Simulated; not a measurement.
# TiTe2: what the settings do to the optical spectrum

How far do the settings move the optical read-outs of TiTe2?

Main program and level: unnamed code; DFT, PBE, plane-wave PAW, default files, scalar-relativistic, independent-particle optical response without local fields.

### 1. Set-up

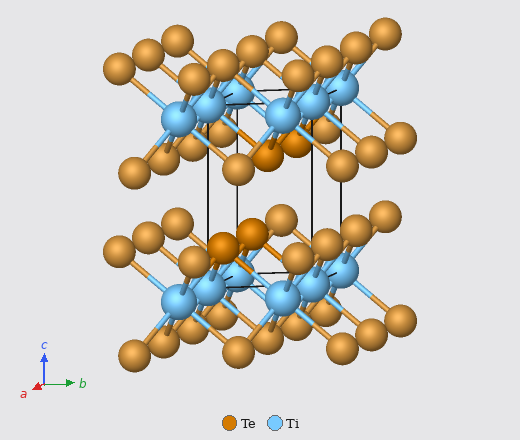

The starting structure, seen slightly off an axis (tellurium orange, titanium blue). 2×1×1 cells are drawn. Some periodic images of atoms are drawn too.

### 2. Spectrum

With the density converged, the vertical transitions are summed over the zone.

Contents of input.yaml:

```yaml
crystal:
  lattice:
    - [3.777, 0.0, 0.0]
    - [-1.8885, 3.2709779501, 0.0]
    - [0.0, 0.0, 6.498]
  atoms:
    - { symbol: Te, position: [0.3333333333, 0.6666666667, 0.7372] }
    - { symbol: Te, position: [0.6666666667, 0.3333333333, 0.2628] }
    - { symbol: Ti, position: [0.0, 0.0, 0.0] }
kpoints:
  mp_grid: { grid: [9, 9, 5] }
scf:
  occupations: { method: fermi_dirac, width: 0.05 }
hamiltonian:
  xc: pbe
  pseudopotentials: { kind: paw }
output:
  optics:
    e_range: [0, 20]
    de: 0.05
    sigma: 0.1
    drude_damping: 0.1
    nscf_kmesh: { grid: [12, 12, 5] }
    bands: { spectra_wanted_up_to: 20 }
```

Started as:

```
dft run input.yaml --threads 4 --pin off --max-ram 8192MiB --backend cpu --events-out ev --progress --plain --runs-dir out
```

Numbers of over 12 decimals in the logs are rounded to 6 here.

Output:

```text
[...]
Crystal: 3 atoms, lattice volume = 80.279 Å³
Basis set: ecut = 420 eV, 1581 PW (Γ)
Bands: 27, of which v1, the nominal top of the filled ones, is band 22 counted from 1 (21 counted from 0)
[...]
Space group: P-3m1 (ITA 164), of the structure as read, at distance tolerance 4.3e-5 Å
k-points: 50 of 405
[...]
SCF 1 converged in 9 iterations: F = -16461.680787 eV  dr2 = 5.45e-12
[...]
SCF converged after 9 iterations
Free energy (F): -16461.680787 eV
[...]
Fermi energy:    10.273036 eV
[...]
(head of the table of spectra)
# intraband_term = drude
# n_periodic_directions = 3
# eps1_interband_at_0(xx yy zz xy xz yz) = 99.970974 99.970974 80.998080 -0.000000 0.000000 0.000000
# eps1_interband_at_0_completed(xx yy zz) = 100.021292 100.021292 81.048844
# k_sum = mesh_cells
# eps2_relative_error = 0.0005
# drude_weight_relative_error = 0.0054
# eps1_interband_at_0_relative_error = 0.0037
# f_sum_interband_n_eff(xx yy zz) = 30.770977 30.770977 31.090984
# f_sum_interband_n_eff_momentum_only(xx yy zz) = 16.678224 16.678224 16.957610
# fermi_ev = 10.302811
# fermi_mp_grid = 12 12 5
# fermi_mp_shift = 0 0 0
# occupation_method = fermi_dirac
# smearing_width_ev = 5e-2
# drude_damping_ev = 1e-1
# drude_plasma_energy_squared_ev2(xx yy zz xy xz yz) = 11.879598 11.879598 5.071090 -0.000000 0.000000 -0.000000
# drude_plasma_energy_ev(xx yy zz) = 3.446679 3.446679 2.251908
# f_sum_intraband_n_eff(xx yy zz) = 0.691658 0.691658 0.295251
# f_sum_n_eff(xx yy zz) = 31.462635 31.462635 31.386235 of n_electrons = 44.000000
```

It took 7.7 min on 4 threads of Intel Xeon Platinum 8488C (Sapphire Rapids), shared host; peak memory 1.7 GiB.

This step gave:

* main peak of the optical conductivity above 1 eV, first axis: 7.272 eV
* centre of weight of the strongest loss peak in the window: 17.28 eV
* Drude plasma energy, first axis: 3.447 eV
* bands summed: 67
* spectra valid up to: 28.55 eV
* program's estimate of the k-sum error in Im epsilon: 0.05 %
* electrons in the f-sum: 31.46

The Im ε has structure finer than the step of the table below, so its rows give means over 1 eV, whole bins alone (the curve runs from 0.3 to 20 eV). Peaks (eV: height): E ∥ x or y 0.7: 49.9; E ∥ z 2.9: 17.4, 6.8: 8.19.

Im ε against photon energy; means over each step:

```csv
photon energy (eV),E ∥ x or y,E ∥ z
1,35.1,10.4
2,11.3,10.7
3,10.8,15.8
4,9.79,11.1
5,5.82,7.46
6,3.37,5.82
7,6.36,7.55
8,6.04,4.75
9,3.70,3.90
10,2.47,2.59
11,1.69,1.86
12,1.54,1.30
13,1.07,0.830
14,0.681,0.652
15,0.447,0.428
16,0.319,0.326
17,0.241,0.235
18,0.202,0.195
19,0.182,0.173
```

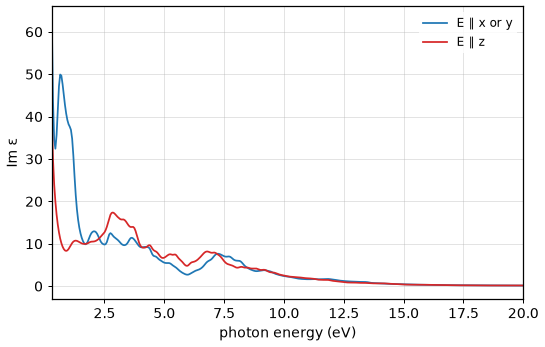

Im ε against photon energy.

### 3. Functional LDA

The cell stays as it is, so only the potential changes with the functional.

This step: DFT, LDA, plane-wave PAW, default files, scalar-relativistic, independent-particle optical response without local fields.

Edit input.yaml of step 2 so:

```diff
@@ -14,3 +14,3 @@
 hamiltonian:
-  xc: pbe
+  xc: lda
   pseudopotentials: { kind: paw }
```

Output:

```text
[...]
Crystal: 3 atoms, lattice volume = 80.279 Å³
Basis set: ecut = 420 eV, 1581 PW (Γ)
Bands: 27, of which v1, the nominal top of the filled ones, is band 22 counted from 1 (21 counted from 0)
[...]
k-points: 50 of 405
[...]
SCF 1 converged in 9 iterations: F = -16106.822878 eV  dr2 = 1.99e-12
[...]
SCF converged after 9 iterations
Free energy (F): -16106.822878 eV
[...]
Fermi energy:    9.933216 eV
[...]
(head of the table of spectra)
# intraband_term = drude
# n_periodic_directions = 3
[...]
# eps1_interband_at_0_completed(xx yy zz) = 103.610151 103.610151 85.198731
# k_sum = mesh_cells
# eps2_relative_error = 0.0005
# drude_weight_relative_error = 0.0054
# eps1_interband_at_0_relative_error = 0.0037
# f_sum_interband_n_eff(xx yy zz) = 30.856997 30.856997 31.170594
# f_sum_interband_n_eff_momentum_only(xx yy zz) = 16.697755 16.697755 16.973003
# fermi_ev = 9.960884
# fermi_mp_grid = 12 12 5
# fermi_mp_shift = 0 0 0
# occupation_method = fermi_dirac
# smearing_width_ev = 5e-2
# drude_damping_ev = 1e-1
[...]
# drude_plasma_energy_ev(xx yy zz) = 3.460871 3.460871 2.284766
# f_sum_intraband_n_eff(xx yy zz) = 0.697366 0.697366 0.303930
# f_sum_n_eff(xx yy zz) = 31.554363 31.554363 31.474524 of n_electrons = 44.000000
```

Wall time 7.8 min (4 threads); peak memory 1.7 GiB; 31 min of CPU time.

This step gave:

```
main peak of the optical conductivity above 1 eV, first axis : 7.251 eV
centre of weight of the strongest loss peak in the window    : 17.24 eV
Drude plasma energy, first axis                              : 3.461 eV
spectra valid up to                                          : 28.52 eV
electrons in the f-sum                                       : 31.55
```

The Im ε, E ∥ x or y has structure finer than the step of the table below, so its rows give means over 2 eV, whole bins alone (the curve runs from 0.3 to 20 eV). Peaks (eV: height): base run 0.7: 49.9; functional LDA 0.7: 52.6.

The runs together, line E ∥ x or y. The Im ε, E ∥ x or y by photon energy; means over each step:

```csv
photon energy (eV),base run,functional LDA
2,15.0,15.0
4,9.06,9.08
6,4.32,4.38
8,5.79,5.64
10,2.58,2.55
12,1.46,1.46
14,0.715,0.720
16,0.324,0.326
18,0.205,0.207
```

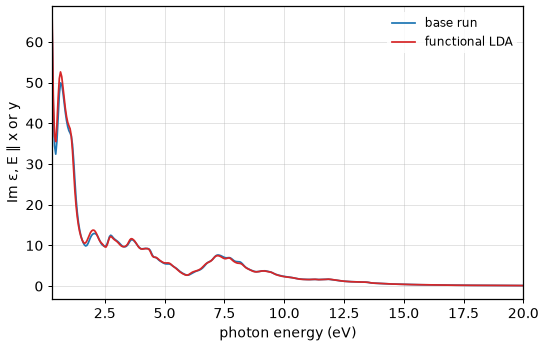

Im ε, E ∥ x or y against photon energy.

The conductivity's main peak above 1 eV goes from 7.27 to 7.25 eV, the Drude plasma energy along the first axis goes from 3.45 to 3.46 eV and the centre of weight of the strongest loss peak goes from 17.3 to 17.2 eV, at about the same cost.

### 4. Functional r2SCAN

r2SCAN is a meta-GGA; through the kinetic-energy density it tends to open gaps somewhat over a GGA.

This step: DFT, r2SCAN, plane-wave PAW, default files, scalar-relativistic, independent-particle optical response without local fields.

Edit input.yaml of step 3 so:

```diff
@@ -14,3 +14,3 @@
 hamiltonian:
-  xc: lda
+  xc: r2scan
   pseudopotentials: { kind: paw }
```

Output:

```text
[...]
Crystal: 3 atoms, lattice volume = 80.279 Å³
Basis set: ecut = 500 eV, 2027 PW (Γ), exchange–correlation on 120×120×192 points (64 copies of the dense FFT grid, shifted against one another)
Bands: 27, of which v1, the nominal top of the filled ones, is band 22 counted from 1 (21 counted from 0)
[...]
k-points: 50 of 405
[...]
SCF 1 converged in 12 iterations: F = -16496.491102 eV  dr2 = 1.19e-12
[...]
SCF converged after 12 iterations
Free energy (F): -16496.491102 eV
[...]
Fermi energy:    10.248475 eV
[...]
(head of the table of spectra)
# intraband_term = drude
# n_periodic_directions = 3
[...]
# eps1_interband_at_0_completed(xx yy zz) = 89.076171 89.076171 68.064601
# k_sum = mesh_cells
# eps2_relative_error = 0.0005
# drude_weight_relative_error = 0.0047
# eps1_interband_at_0_relative_error = 0.0037
# f_sum_interband_n_eff(xx yy zz) = 33.037668 33.037668 33.218131
# f_sum_interband_n_eff_momentum_only(xx yy zz) = 16.105040 16.105040 16.304735
# fermi_ev = 10.286435
# fermi_mp_grid = 12 12 5
# fermi_mp_shift = 0 0 0
# occupation_method = fermi_dirac
# smearing_width_ev = 5e-2
# drude_damping_ev = 1e-1
[...]
# drude_plasma_energy_ev(xx yy zz) = 3.213042 3.213042 2.088005
# f_sum_intraband_n_eff(xx yy zz) = 0.601066 0.601066 0.253836
# f_sum_n_eff(xx yy zz) = 33.638734 33.638734 33.471966 of n_electrons = 44.000000
```

It took 8.3 min on 4 threads; peak memory 2 GiB; 33 min of CPU time.

Read-outs, printed or worked out from the files:

- main peak of the optical conductivity above 1 eV, first axis: 8.654 eV
- Drude plasma energy, first axis: 3.213 eV
- bands summed: 68
- spectra valid up to: 30.49 eV
- electrons in the f-sum: 33.64

The Im ε, E ∥ x or y has structure finer than the step of the table below, so its rows give means over 2 eV, whole bins alone (the curve runs from 0.3 to 20 eV). Peaks (eV: height): base run 0.7: 49.9; functional r2SCAN 0.8: 38.7, 2.9: 12.9.

The runs together, line E ∥ x or y. The Im ε, E ∥ x or y by photon energy; means over each step:

```csv
photon energy (eV),base run,functional r2SCAN
2,15.0,15.3
4,9.06,9.22
6,4.32,3.59
8,5.79,5.89
10,2.58,3.25
12,1.46,1.70
14,0.715,0.946
16,0.324,0.434
18,0.205,0.243
```

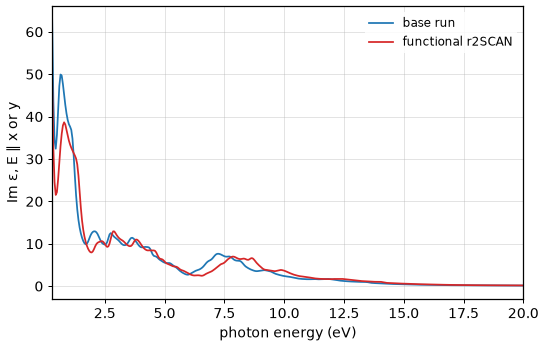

Im ε, E ∥ x or y against photon energy.

The conductivity's main peak above 1 eV goes from 7.27 to 8.65 eV and the Drude plasma energy along the first axis goes from 3.45 to 3.21 eV, at about the same cost.

### 5. Runs side by side

Times are for 4 threads of Intel Xeon Platinum 8488C (Sapphire Rapids), shared host. The runs compared:

```csv
no.,run,"Drude plasma energy, first axis (eV)","main peak of the optical conductivity above 1 eV, first axis (eV)",time,memory (GiB)
1,spectrum,3.447,7.272,7.7 min,1.7
2,functional LDA,3.461,7.251,7.8 min,1.7
3,functional r2SCAN,3.213,8.654,8.3 min,2.0
```

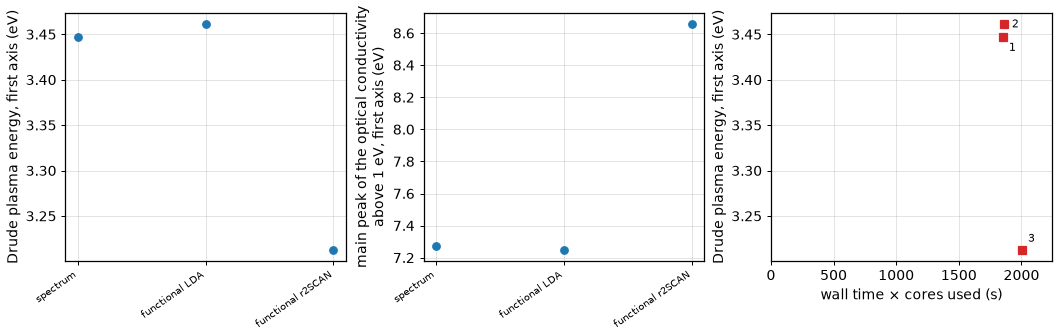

The series as plots; the last panel sets the first result against cost, with the runs numbered as in the table.

### 6. What came out

| Property | Result |
| --- | --- |
| main peak of the optical conductivity above 1 eV, first axis | 7.27 eV |
| Drude plasma energy, first axis | 3.45 eV |
| centre of weight of the strongest loss peak in the window, first axis | 17.3 eV |

In words: The Drude plasma energy along the first axis moves most in “functional r2SCAN” (-7 %). It changes by under 1 % in “functional LDA”. Along x the bare Drude plasma energy is 3.4 eV; Re ε first rises through zero at 0.49 eV, far lower, because interband transitions screen the carriers. Im ε is 35 there, so the loss peak at that energy is weak. Across the runs of step 5 the Drude plasma energy, first axis runs from 3.21 eV (functional r2SCAN) to 3.46 eV (functional LDA). In the base run ε includes the program's bounded estimate of what the bands above those summed add. The carriers' damping of 0.1 eV is typed, not computed; at 0.8 eV the carriers give 5 % of Im ε along the first axis; the rest comes from the sum over bands, which at low energy also holds close bands and the noise of the mesh. Spin-orbit coupling is left out although heavy atoms are present. The Fermi-Dirac width of 0.05 eV acts as an electron temperature of 580 K in the carriers' term.

[Logs are printed without paths, hosts, clocks, repeated set-up lines and the standing remarks that a program may print on its own settings, such as how far it seeks lower states.]

[Hosts, paths, dates, database ids (printed as entryN), source tags and the programs' standing remarks are cut or masked in the printed files.]
